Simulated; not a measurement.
MoPt2 (space group Immm, No. 71): the input geometry of an electronic-structure calculation (not necessarily at equilibrium).

```
CELL_PARAMETERS angstrom
2.75750 0.00000 0.00000
0.00000 3.96414 0.00000
0.00000 0.00000 8.31297
ATOMIC_POSITIONS crystal
Mo 0.00000 0.00000 0.00000
Pt 0.00000 0.00000 0.66334
Pt 0.50000 0.50000 0.83666
Mo 0.50000 0.50000 0.50000
Pt 0.50000 0.50000 0.16334
Pt 0.00000 0.00000 0.33666
```

Bonds are taken as Mo–Mo below 3.1 Å, Mo–Pt below 3.1 Å and Pt–Pt below 3.2 Å. Simplification: prune 0- and 1-connected atoms, fold 2-connected ones into links.

Derive the underlying net.

The result is a uninodal 12-connected, three-periodic net: Mo and Pt are 12-connected nodes. It is the fcu net, known from cubic close packing. It is a single net, without interpenetration.

| node | links | point symbol | coordination sequence |
| --- | --- | --- | --- |
| Mo and Pt | 12 | 3²⁴·4³⁶·5⁶ | 12 42 92 162 252 362 492 642 812 1002 |

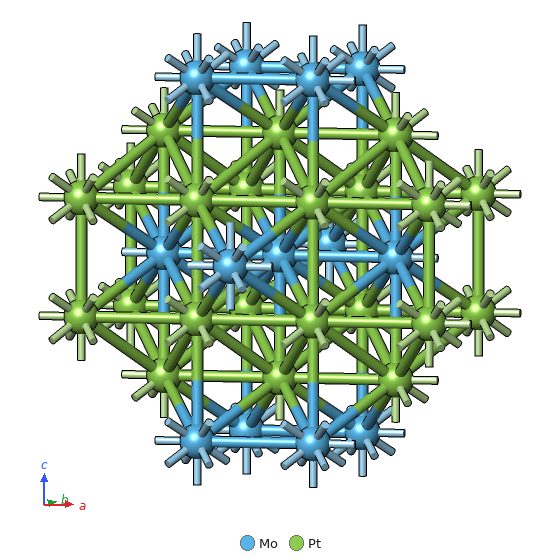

Nodes are coloured by element. Edges to nodes outside the piece are drawn as stubs.

Cost: the calculation behind this (3 atoms in its input) lasted 1.7 s of wall time on one thread (processor not recorded). The program was a development build.
